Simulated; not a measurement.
# TmH: a trial structure relaxed

The task: take a trial cell of TmH to zero force and stress.

Method: DFT PBE, scalar-relativistic, plane waves, PAW; 4f electrons in the core of a trivalent norm-conserving potential.

1 further run of the same task is left out (it didn't finish). Runs told in other sessions of the task aren't counted.

## (1) Starting point

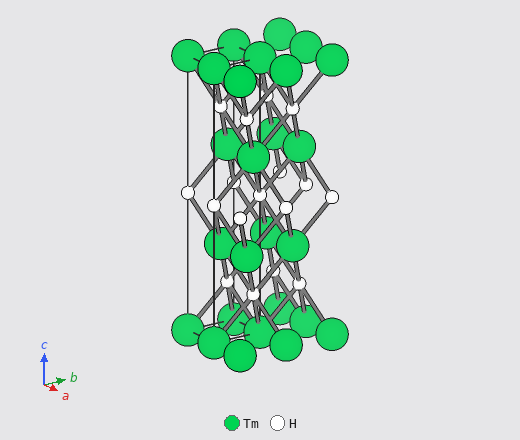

Start, viewed slightly off an axis; thulium green, hydrogen white. 2×2×1 cells are drawn. Atoms on the faces are drawn again on the opposite ones. The cell drawn here is the conventional one.

As a file:

```
CELL_PARAMETERS angstrom
1.56018 0.90077 3.97964
-1.56018 0.90077 3.97964
0.00000 -1.80154 3.97964
ATOMIC_POSITIONS crystal
Tm 0.00000 0.00000 0.00000
H 0.50000 0.50000 0.50000
```

A structure generator made this guess: species swapped into a database cell of MgSn (R-3m, No. 166), with Tm on the Mg sites and H on the Sn sites. The dimensions are guesses.

## (2) A first look at the guess

Input file input.yaml:

```yaml
crystal:
  lattice:
    - [1.56018307, 0.90077211, 3.9796364]
    - [-1.56018307, 0.90077211, 3.9796364]
    - [0.0, -1.80154423, 3.9796364]
  atoms:
    - { symbol: Tm, position: [0.0, 0.0, 0.0] }
    - { symbol: H, position: [0.5, 0.5, 0.5] }
basis:
  ecutwfc: 690
kpoints:
  mp_grid: { grid: [6, 6, 6] }
hamiltonian:
  xc: pbe
  pseudopotentials:
    kind: paw
    paw: { Tm: "pseudopotentials/pbe/nc/lanthanide_3plus/Tm.nc.paw" }
scf:
  occupations: { method: gaussian, width: 0.1 }
  lower_state_search: "off"
output:
  forces: true
  stress: true
  eigenvalues: true
```

Command:

```console
> dft run input.yaml --threads 1 --pin off --max-ram 2560MiB --backend cpu --events-out ev --progress --plain --runs-dir out
```

The program printed:

```text
[... 32 lines left out ...]
SCF 1 converged in 7 iterations: F = -1263.504267 eV  dr2 = 3.72e-9
SCF converged after 7 iterations
Free energy (F): -1263.504267 eV
Harris-Foulkes:  -1263.504267 eV  (|F-HF|=1.27e-9)
Internal energy: -1263.498672 eV  (E = F + TS)
E sigma→0 (E₀):  -1263.501470 eV
Entropy (-TS):   -0.005595 eV (-2.797 meV/atom)
Fermi energy:    9.634939 eV
--- Per-component energies (eV) ---
  E_band       = -156.165587
  E_kinetic    = 325.874577
  E_local      = -662.018957  (includes V_loc(G=0)·N_el)
  E_nonlocal   = -16.477320
  E_hartree    = 209.736853
  E_xc         = -326.057095
  E_vxc        = -222.494956  (∫ρ·V_xc dr)
  E_paw        = -0.423085  (= ΣΔE_a)
  E_vpaw       = -0.523521  (= ΣTr[D̂ρ^β])
  E_aug_tail   = 0.000005  (compensation charges beyond the density's cutoff)
  E_ewald      = -794.133651
  E_smearing   = -0.005595  (= −TS)
  E_closure    = 0.000000  (closes the sum)
  Σ components = -1263.504267   (vs F -1263.504267, Δ=0.00e0)
--- Forces (eV/Å), atoms counted from 1 ---
  atom   1  Tm    -0.00000000     0.00000000     0.00000000
  atom   2  H      0.00000000     0.00000000     0.00000000
  max |Σ_I F_I| component: 7.89e-31 eV/Å
--- Stress (GPa, compression-positive) ---
        5.986316       0.000000      -0.000000
        0.000000       5.986316       0.000000
       -0.000000       0.000000     -15.660916
  P = ⅓ Tr σ = -1.2294 GPa (-12.294 kbar)
--- Band table (eV; the first three rows and the last of 32) ---
  k-point 0: bands = ["-43.2250", "-16.1609", "-15.4327", "-15.4327", "2.1047", "7.8450", "12.0004", "12.0004", "14.3991", "15.1051"]
  k-point 1: bands = ["-43.1986", "-16.1203", "-15.7512", "-15.5021", "2.8256", "8.6085", "11.0290", "12.1029", "12.9508", "14.5514"]
  k-point 2: bands = ["-43.1454", "-16.3420", "-16.0372", "-15.6371", "4.5689", "8.4823", "9.8533", "11.9483", "13.2506", "13.6569"]
  k-point 31: bands = ["-43.2236", "-16.2389", "-15.4347", "-15.4347", "4.2792", "5.4040", "11.9074", "11.9074", "12.9033", "15.3739"]
```

Run time: 3.5 s. Hardware: 1 thread of AMD EPYC (Zen 3), shared host; peak memory 0.33 GiB.

From the probe: pressure -1.2 GPa, largest force 0.00 eV/Å, gap on this mesh none (metal). The relaxation goes to the converged mesh at once.

## (3) Relaxation on the finer mesh

Edit input.yaml of step 2 so:

```diff
@@ -11,3 +11,3 @@
 kpoints:
-  mp_grid: { grid: [6, 6, 6] }
+  mp_grid: { grid: [24, 24, 24] }
 hamiltonian:
@@ -19,3 +19,2 @@
   occupations: { method: gaussian, width: 0.1 }
-  lower_state_search: "off"
 output:
@@ -24 +23,10 @@
   eigenvalues: true
+  write_density: true
+  write_potential: true
+  elf: true
+  volumetric_format: npy
+relax:
+  adjacent_minimum: "off"
+  f_tol: 0.01
+  max_steps: 80
+  cell: { stress_tol: 0.05 }
```

Command:

```console
> dft run input.yaml --threads 1 --pin off --max-ram 2560MiB --backend cpu --events-out ev --progress --plain --runs-dir out
```

The program printed:

```text
Warning: RAYON_NUM_THREADS=1 ignored (pool sized by the plan → 1); use --threads N
Tm: read from a norm-conserving record beside PAW files; such a site has no one-centre terms, and under a hybrid no exact exchange with its core (scaled_semilocal), whatever hamiltonian.pseudopotentials.frozen_core_exchange says
Engine: dft, x86_64-unknown-linux-gnu
Pseudopotentials: kind: paw
Pseudopotential: Tm, nc, valence charge 11, recommended cutoff 680.284656 eV (normal), <dir>
Pseudopotential: H, paw, valence charge 1, recommended cutoff 420 eV (normal), H.paw
Functional definition: PBE
  parameter kappa = 0.804
  parameter beta = 0.06672455060314922
  exchange = pbe_x(kappa = kappa, mu = beta*pi^2/3)
  correlation = pbe_c(beta = beta)
Crystal: 2 atoms, lattice volume = 33.557 Å³
Basis set: ecut = 690 eV, 1391 PW (Γ), exchange–correlation on 80×80×80 points (8 copies of the dense FFT grid, shifted against one another)
Bands: 10, of which v1, the nominal top of the filled ones, is band 6 counted from 1 (5 counted from 0)
Symmetry: 12 space group operations
Space group: R-3m (ITA 166), of the structure as read, at distance tolerance 3.2e-5 Å
k-points: 1313 of 13824
Non-local potential: Tm, projectors of the file, l = 0: 2, l = 1: 2, l = 2: 2, l = 3: 1
Non-local potential: H, projectors of the file, l = 0: 2, l = 1: 1
PAW form: soft (Blöchl's): semilocal exchange-correlation on the pseudo side does not see the compensation charge
PAW one-centre angular grid: H, 110 points (default); XC on 64 Gauss nodes
Initial density: superposition of atomic densities (chi_scale 0.1, normalization cell, long waves kept (reshape's long-wave potential 0.00 eV rms))
Initial wavefunctions: pseudopotential atomic-orbital guess
Functional: x = pbe(κ = 0.804, μ = 0.2195149727645171), c = pbe(β = 0.06672455060314922)
SCF iter   1: F=—  HF=-1263.681530 eV  |F-HF|=—  |Δ(HF+E_count)|=         —  Δρ=3.70e-2  dr2=6.14e-1  ethr=3.10e-3  ⟨swp⟩=5.0  Hψ=74304  notcnv=0
preconditioner: auto → none  [metal: Δε(μ)=0.003 eV  Ē_g=6.069 eV  σ=0.100 eV  W_gap=0.02  n_scr=2 (ndim 8)  ℏωp=12.8 eV  f_vac=0.000  D(μ)=0.94/eV (n_scr^D=2)  sad-step TF]
SCF iter   2: F=—  HF=-1263.565550 eV  |F-HF|=—  |Δ(HF+E_count)|=   1.16e-1  Δρ=2.27e-2  dr2=2.65e-1  ethr=3.10e-3  ⟨swp⟩=1.0  Hψ=23698  notcnv=0
SCF iter   3: F=—  HF=-1263.495329 eV  |F-HF|=—  |Δ(HF+E_count)|=   7.02e-2  Δρ=4.63e-3  dr2=1.41e-2  ethr=2.20e-3  ⟨swp⟩=3.0  Hψ=25372  notcnv=0
SCF iter   4: F=—  HF=-1263.490604 eV  |F-HF|=—  |Δ(HF+E_count)|=   4.72e-3  Δρ=1.66e-3  dr2=4.67e-4  ethr=1.17e-4  ⟨swp⟩=1.4  Hψ=21246  notcnv=0
SCF iter   5: F=—  HF=-1263.490845 eV  |F-HF|=—  |Δ(HF+E_count)|=   2.41e-4  Δρ=1.41e-4  dr2=6.09e-6  ethr=3.89e-6  ⟨swp⟩=2.3  Hψ=19886  notcnv=0
SCF iter   6: F=—  HF=-1263.490847 eV  |F-HF|=—  |Δ(HF+E_count)|=   1.36e-6  Δρ=2.46e-5  dr2=1.26e-7  ethr=5.07e-8  ⟨swp⟩=2.3  Hψ=21125  notcnv=0
SCF iter   7: F=-1263.490847 eV  HF=-1263.490847 eV  |F-HF|=1.10e-9  |Δ(HF+E_count)|=   9.12e-8  Δρ=4.68e-6  dr2=4.50e-9  ethr=8.33e-10  ⟨swp⟩=8.7  Hψ=86757  notcnv=0
SCF 1 converged in 7 iterations: F = -1263.490847 eV  dr2 = 4.50e-9
relax step   1: F+E_penalty+E_count = -1263.49084690 eV  Δ(F+E_penalty+E_count) = +0.000e0 eV  max|allowed force component| = 5.033e-31 eV/Å  Δτ_max = 0.0000 Å  P = -1.592 GPa  Ω = 33.557 Å³  (7 SCF iters, dr2 threshold 1.00e-7 eV, accepted)
Crystal: 2 atoms, lattice volume = 32.994 Å³
Basis set: ecut = 690 eV, 1343 PW (Γ), exchange–correlation on 80×80×80 points (8 copies of the dense FFT grid, shifted against one another)
Initial density: handed on by an earlier stage of this run
Initial wavefunctions: those handed on with the density
iter 1 solved again at ethr=6.82e-5 eV; its pass at ethr=3.10e-3 eV (dr2=8.19e-3 eV) is discarded
SCF iter   1: F=—  HF=-1263.688616 eV  |F-HF|=—  |Δ(HF+E_count)|=         —  Δρ=4.18e-3  dr2=8.47e-3  ethr=6.82e-5  ⟨swp⟩=1.0  Hψ=103934  notcnv=0
preconditioner: auto → none  [metal: Δε(μ)=0.005 eV  Ē_g=6.055 eV  σ=0.100 eV  W_gap=0.03  n_scr=2 (ndim 8)  ℏωp=12.9 eV  f_vac=0.000  D(μ)=0.95/eV (n_scr^D=2)]
SCF iter   2: F=—  HF=-1263.686527 eV  |F-HF|=—  |Δ(HF+E_count)|=   2.09e-3  Δρ=1.50e-3  dr2=5.21e-4  ethr=6.82e-5  ⟨swp⟩=1.9  Hψ=15039  notcnv=0
SCF iter   3: F=—  HF=-1263.686577 eV  |F-HF|=—  |Δ(HF+E_count)|=   4.99e-5  Δρ=6.10e-4  dr2=6.52e-5  ethr=4.34e-6  ⟨swp⟩=2.3  Hψ=18621  notcnv=0
SCF iter   4: F=—  HF=-1263.686609 eV  |F-HF|=—  |Δ(HF+E_count)|=   3.16e-5  Δρ=1.29e-4  dr2=3.26e-6  ethr=5.44e-7  ⟨swp⟩=1.9  Hψ=15770  notcnv=0
SCF iter   5: F=-1263.686611 eV  HF=-1263.686611 eV  |F-HF|=1.87e-9  |Δ(HF+E_count)|=   2.34e-6  Δρ=6.86e-6  dr2=7.24e-9  ethr=1.67e-9  ⟨swp⟩=6.6  Hψ=76082  notcnv=0
the search or the solves at the SCF's close seem to have found levels that the self-consistency loop had missed (the run counts 1). By its estimate they hold under 1e-12 electrons; where the run keeps them, the occupations were computed again with them
SCF 2 converged in 5 iterations: F = -1263.686611 eV  dr2 = 7.24e-9
relax step   2: F+E_penalty+E_count = -1263.68661098 eV  Δ(F+E_penalty+E_count) = -1.958e-1 eV  max|allowed force component| = 1.052e-30 eV/Å  Δτ_max = 0.0000 Å  P = -2.845 GPa  Ω = 32.994 Å³  energy of the carried Pulay correction = +9.191e-4 eV  (5 SCF iters, dr2 threshold 2.00e-7 eV, accepted)
Crystal: 2 atoms, lattice volume = 31.686 Å³
Basis set: ecut = 690 eV, 1281 PW (Γ), exchange–correlation on 80×80×80 points (8 copies of the dense FFT grid, shifted against one another)
iter 1 solved again at ethr=6.06e-5 eV; its pass at ethr=3.10e-3 eV (dr2=7.27e-3 eV) is discarded
SCF iter   1: F=—  HF=-1263.847749 eV  |F-HF|=—  |Δ(HF+E_count)|=         —  Δρ=4.10e-3  dr2=7.51e-3  ethr=6.06e-5  ⟨swp⟩=1.1  Hψ=102878  notcnv=0
preconditioner: auto → none  [metal: Δε(μ)=0.001 eV  Ē_g=6.298 eV  σ=0.100 eV  W_gap=0.00  n_scr=2 (ndim 8)  ℏωp=13.2 eV  f_vac=0.000  D(μ)=0.90/eV (n_scr^D=2)]
SCF iter   2: F=—  HF=-1263.845796 eV  |F-HF|=—  |Δ(HF+E_count)|=   1.95e-3  Δρ=1.39e-3  dr2=3.86e-4  ethr=6.06e-5  ⟨swp⟩=1.9  Hψ=15013  notcnv=0
SCF iter   3: F=—  HF=-1263.845851 eV  |F-HF|=—  |Δ(HF+E_count)|=   5.50e-5  Δρ=5.74e-4  dr2=5.00e-5  ethr=3.21e-6  ⟨swp⟩=2.2  Hψ=18289  notcnv=0
SCF iter   4: F=—  HF=-1263.845878 eV  |F-HF|=—  |Δ(HF+E_count)|=   2.68e-5  Δρ=9.46e-5  dr2=1.60e-6  ethr=4.17e-7  ⟨swp⟩=2.0  Hψ=15681  notcnv=0
SCF iter   5: F=-1263.845879 eV  HF=-1263.845879 eV  |F-HF|=1.76e-9  |Δ(HF+E_count)|=   1.26e-6  Δρ=6.26e-6  dr2=7.13e-9  ethr=1.67e-9  ⟨swp⟩=9.6  Hψ=95024  notcnv=0
SCF 3 converged in 5 iterations: F = -1263.845879 eV  dr2 = 7.13e-9
relax step   3: F+E_penalty+E_count = -1263.84587882 eV  Δ(F+E_penalty+E_count) = -1.593e-1 eV  max|allowed force component| = 7.447e-32 eV/Å  Δτ_max = 0.0000 Å  P = -2.604 GPa  Ω = 31.686 Å³  energy of the carried Pulay correction = +3.315e-3 eV  (5 SCF iters, dr2 threshold 2.00e-7 eV, accepted)
[... from here on, the SCF cycles and remarks between the steps are left out ...]
relax step   4: F+E_penalty+E_count = -1263.99810851 eV  Δ(F+E_penalty+E_count) = -1.522e-1 eV  max|allowed force component| = 2.630e-31 eV/Å  Δτ_max = 0.0000 Å  P = -1.798 GPa  Ω = 30.290 Å³  energy of the carried Pulay correction = +5.992e-3 eV  (5 SCF iters, dr2 threshold 2.00e-7 eV, accepted)
relax step   5: F+E_penalty+E_count = -1264.15282932 eV  Δ(F+E_penalty+E_count) = -1.547e-1 eV  max|allowed force component| = 5.588e-31 eV/Å  Δτ_max = 0.0000 Å  P = -1.508 GPa  Ω = 29.440 Å³  energy of the carried Pulay correction = +7.629e-3 eV  (5 SCF iters, dr2 threshold 2.00e-7 eV, accepted)
relax step   6: F+E_penalty+E_count = -1264.28713566 eV  Δ(F+E_penalty+E_count) = -1.343e-1 eV  max|allowed force component| = 1.578e-30 eV/Å  Δτ_max = 0.0000 Å  P = -1.046 GPa  Ω = 28.672 Å³  energy of the carried Pulay correction = +9.135e-3 eV  (5 SCF iters, dr2 threshold 2.00e-7 eV, accepted)
relax step   7: F+E_penalty+E_count = -1264.34157886 eV  Δ(F+E_penalty+E_count) = -5.444e-2 eV  max|allowed force component| = 1.052e-30 eV/Å  Δτ_max = 0.0000 Å  P = +1.507 GPa  Ω = 27.448 Å³  energy of the carried Pulay correction = +1.171e-2 eV  (5 SCF iters, dr2 threshold 2.00e-7 eV, accepted)
relax step   8: F+E_penalty+E_count = -1264.34354281 eV  Δ(F+E_penalty+E_count) = -1.964e-3 eV  max|allowed force component| = 2.630e-31 eV/Å  Δτ_max = 0.0000 Å  P = -0.098 GPa  Ω = 27.987 Å³  energy of the carried Pulay correction = +1.050e-2 eV  (4 SCF iters, dr2 threshold 2.00e-7 eV, accepted)
relax step   9: F+E_penalty+E_count = -1264.34364083 eV  Δ(F+E_penalty+E_count) = -9.802e-5 eV  max|allowed force component| = 4.273e-31 eV/Å  Δτ_max = 0.0000 Å  P = +0.010 GPa  Ω = 27.950 Å³  energy of the carried Pulay correction = +1.058e-2 eV  (3 SCF iters, dr2 threshold 5.02e-8 eV, accepted)
relax step  10: F+E_penalty+E_count = -1264.35655104 eV  Δ(F+E_penalty+E_count) = -1.291e-2 eV  max|allowed force component| = 3.287e-31 eV/Å  Δτ_max = 0.0000 Å  P = +0.518 GPa  Ω = 27.950 Å³  stress off target by 9.22e-1 GPa  SCF on the basis re-selected at this cell (its energy is not comparable with the rows above)  (6 SCF iters)
relax step  11: F+E_penalty+E_count = -1264.35715611 eV  Δ(F+E_penalty+E_count) = -6.051e-4 eV  max|allowed force component| = 5.259e-31 eV/Å  Δτ_max = 0.0000 Å  P = +0.032 GPa  Ω = 28.131 Å³  energy of the carried Pulay correction = -4.091e-4 eV  (4 SCF iters, dr2 threshold 2.00e-7 eV, accepted)
relax step  12: F+E_penalty+E_count = -1264.35713456 eV  Δ(F+E_penalty+E_count) = +2.155e-5 eV  max|allowed force component| = 2.630e-30 eV/Å  Δτ_max = 0.0000 Å  P = +0.001 GPa  Ω = 28.143 Å³  energy of the carried Pulay correction = -4.357e-4 eV  (3 SCF iters, dr2 threshold 9.42e-9 eV, accepted)
iter 1 solved again at ethr=3.05e-8 eV; its pass at ethr=3.10e-3 eV (dr2=3.66e-6 eV) is discarded
SCF iter   1: F=—  HF=-1264.357613 eV  |F-HF|=—  |Δ(HF+E_count)|=         —  Δρ=5.63e-5  dr2=5.49e-8  ethr=3.05e-8  ⟨swp⟩=3.2  Hψ=115190  notcnv=0
SCF iter   2: F=—  HF=-1264.357614 eV  |F-HF|=—  |Δ(HF+E_count)|=   4.22e-7  Δρ=2.82e-5  dr2=1.37e-8  ethr=4.57e-10  ⟨swp⟩=2.2  Hψ=20132  notcnv=0
SCF iter   3: F=—  HF=-1264.357614 eV  |F-HF|=—  |Δ(HF+E_count)|=   7.77e-8  Δρ=4.99e-7  dr2=3.98e-11  ethr=1.14e-10  ⟨swp⟩=2.0  Hψ=19616  notcnv=0
SCF iter   4: F=-1264.357614 eV  HF=-1264.357614 eV  |F-HF|=3.41e-12  |Δ(HF+E_count)|=  1.55e-11  Δρ=1.65e-7  dr2=1.20e-12  ethr=1.00e-12  ⟨swp⟩=5.9  Hψ=52682  notcnv=0
SCF 13 converged in 4 iterations: F = -1264.357614 eV  dr2 = 1.20e-12
relax step  13: F+E_penalty+E_count = -1264.35761396 eV  Δ(F+E_penalty+E_count) = -4.794e-4 eV  max|allowed force component| = 1.315e-30 eV/Å  Δτ_max = 0.0000 Å  P = +0.027 GPa  Ω = 28.143 Å³  stress off target by 4.39e-2 GPa  SCF on the basis re-selected at this cell (its energy is not comparable with the rows above)  (4 SCF iters)
basis re-selected at this cell: Δ(F+E_penalty+E_count) = -4.794e-4 eV, ΔP = +0.026 GPa vs the last step (what re-selecting the basis moved, of the pressure what is left beyond the Pulay correction that the steps carried, after the strain that the cell walked since its last selection, with what the two solves' SCF thresholds leave and, on support functions, any second-order correction that the steps lacked; it is no measure of the basis error at this ecutwfc). This SCF's stress stands 4.39e-2 GPa from its target on what of the cell is left free (relax.cell.stress_tol is 5.00e-2 GPa) and its largest allowed force component is 1.31e-30 eV/Å (relax.f_tol is 1.00e-2 eV/Å): within both
SCF converged after 4 iterations
Free energy (F): -1264.357614 eV
Harris-Foulkes:  -1264.357614 eV  (|F-HF|=3.41e-12)
Internal energy: -1264.350989 eV  (E = F + TS)
E sigma→0 (E₀):  -1264.354302 eV
Entropy (-TS):   -0.006625 eV (-3.312 meV/atom)
Fermi energy:    11.919167 eV
--- Per-component energies (eV) ---
  E_band       = -128.132451
  E_kinetic    = 328.064450
  E_local      = -541.623310  (includes V_loc(G=0)·N_el)
  E_nonlocal   = -16.657381
  E_hartree    = 163.349882
  E_xc         = -327.213045
  E_vxc        = -224.042501  (∫ρ·V_xc dr)
  E_paw        = -0.462802  (= ΣΔE_a)
  E_vpaw       = -0.573487  (= ΣTr[D̂ρ^β])
  E_aug_tail   = 0.000006  (compensation charges beyond the density's cutoff)
  E_ewald      = -869.808789
  E_smearing   = -0.006625  (= −TS)
  E_closure    = 0.000000  (closes the sum)
  Σ components = -1264.357614   (vs F -1264.357614, Δ=0.00e0)
--- Forces (eV/Å), atoms counted from 1 ---
  atom   1  Tm    -0.00000000    -0.00000000     0.00000000
  atom   2  H     -0.00000000     0.00000000     0.00000000
  max |Σ_I F_I| component: 5.78e-30 eV/Å
--- Stress (GPa, compression-positive) ---
        0.043869       0.000000       0.000000
        0.000000       0.043869       0.000000
        0.000000       0.000000      -0.006930
  P = ⅓ Tr σ = 0.0269 GPa (0.269 kbar)
--- Band table (eV; the first three rows and the last of 1313) ---
  k-point 0: bands = ["-40.5955", "-13.1200", "-13.1191", "-13.1191", "3.2871", "13.7581", "13.7645", "13.7645", "16.2551", "16.2551"]
  k-point 1: bands = ["-40.5946", "-13.1335", "-13.1217", "-13.1211", "3.3342", "13.6936", "13.7844", "13.7901", "16.2069", "16.2070"]
  k-point 2: bands = ["-40.5920", "-13.1741", "-13.1265", "-13.1259", "3.4737", "13.4887", "13.8540", "13.8600", "16.0827", "16.0830"]
  k-point 1312: bands = ["-40.5423", "-13.8731", "-13.2118", "-13.2118", "7.4153", "8.7527", "13.1907", "13.1907", "18.1189", "18.2195"]
--- Relaxed structure (11 steps of the walk, 11 accepted, 2 SCFs on fresh bases) ---
  F+E_penalty+E_count = -1264.35761396 eV   max|allowed force component| = 1.315e-30 eV/Å   (the final SCF, on the basis selected at the relaxed cell)
  cell:  # Å, volume = 28.1430 Å³
    - [1.7068700703090967, 0.9854618933968284, 2.7885560008459715]
    - [-1.7068700703090967, 0.9854618933968284, 2.7885560008459715]
    - [9.507620282008831e-34, -1.9709237902971883, 2.788555999607841]
  atoms:
    - { symbol: Tm, position: [-2.241853184562395e-35, 2.2586568723503827e-35, 8.401843870675455e-38] }
    - { symbol: H, position: [0.4999999999999999, 0.4999999999999999, 0.4999999999999999] }
```

Run time: 21 min. Hardware: 1 thread of AMD EPYC (Zen 3), shared host; peak memory 1.2 GiB.

The steps of the relaxation:

```csv
step,E - E(step 1) (eV/cell),largest force component (eV/Å),pressure (GPa),volume (Å³)
1,0.0000,0.0000,-1.59,33.56
2,-0.1958,0.0000,-2.85,32.99
3,-0.3550,0.0000,-2.60,31.69
4,-0.5073,0.0000,-1.80,30.29
5,-0.6620,0.0000,-1.51,29.44
6,-0.7963,0.0000,-1.05,28.67
7,-0.8507,0.0000,1.51,27.45
8,-0.8527,0.0000,-0.10,27.99
9,-0.8528,0.0000,0.01,27.95
10,-0.8657,0.0000,0.52,27.95
11,-0.8663,0.0000,0.03,28.13
12,-0.8663,0.0000,0.00,28.14
13,-0.8668,0.0000,0.03,28.14
```

Step 1 is the start. Steps 10, 13 each repeat the geometry before them on a plane-wave basis chosen anew, so the energy can jump there without any move.

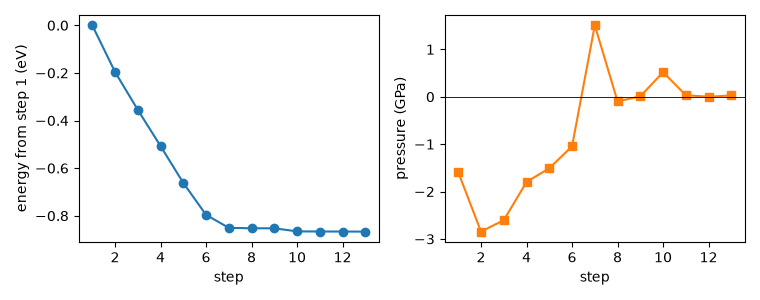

Energy and pressure along the relaxation.

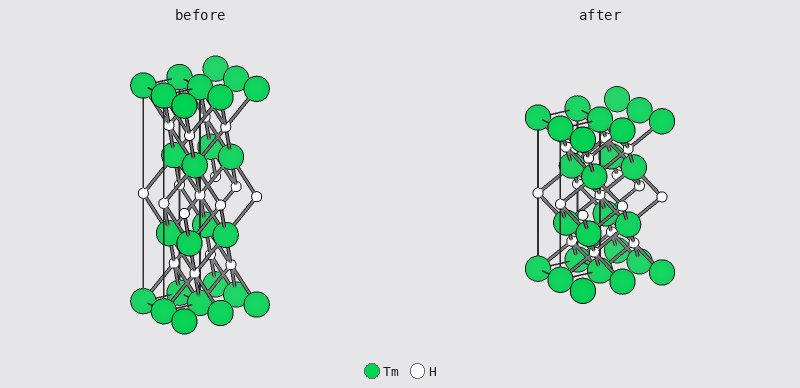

Before and after, at one scale.

Lengths and angles in the start's conventional setting:

|  | before | after | change |
| --- | --- | --- | --- |
| a (Å) | 3.120 | 3.414 | +9.4 % |
| b (Å) | 3.120 | 3.414 | +9.4 % |
| c (Å) | 11.939 | 8.366 | -29.9 % |
| volume (Å³/atom) | 16.78 | 14.07 | -16.1 % |
| shortest distance (Å) | 2.684 | 2.414 | -10.1 % |
| space group (0.01 Å) | R-3m | Fm-3m | changed |

Forces and stress were held to the start's 12 operations: a distortion of lower symmetry was not tested.

The maps below are laid out on this run's own conventional cell (a, b, c = 4.828, 4.828, 4.828 Å).

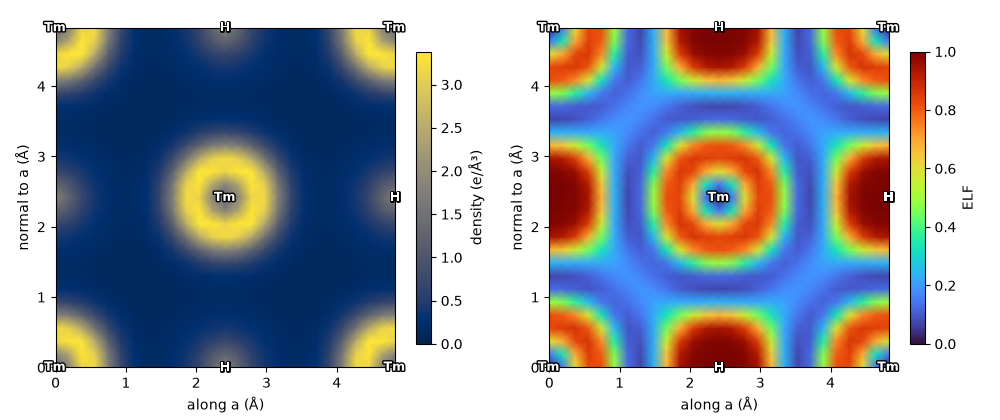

Density (left) and ELF (right) in a lattice plane of the grid's cell (edges 4.83 and 4.83 Å, at 0.000 of the third edge), which holds Tm and H. Only atoms in the plane are labelled. Both are smooth fields of the valence electrons: close to the nuclei they are not physical.

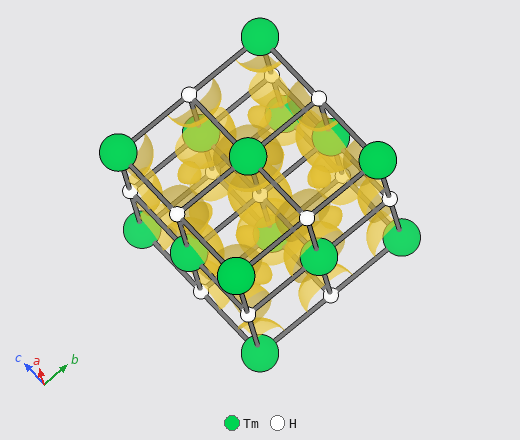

Surface of ELF = 0.60, drawn in one cell.

Maxima of ELF outside the ion cores: 1.00 at H; 0.66 between the atoms, 1.9 Å from H.

(Part 1 of 2 ends here.)
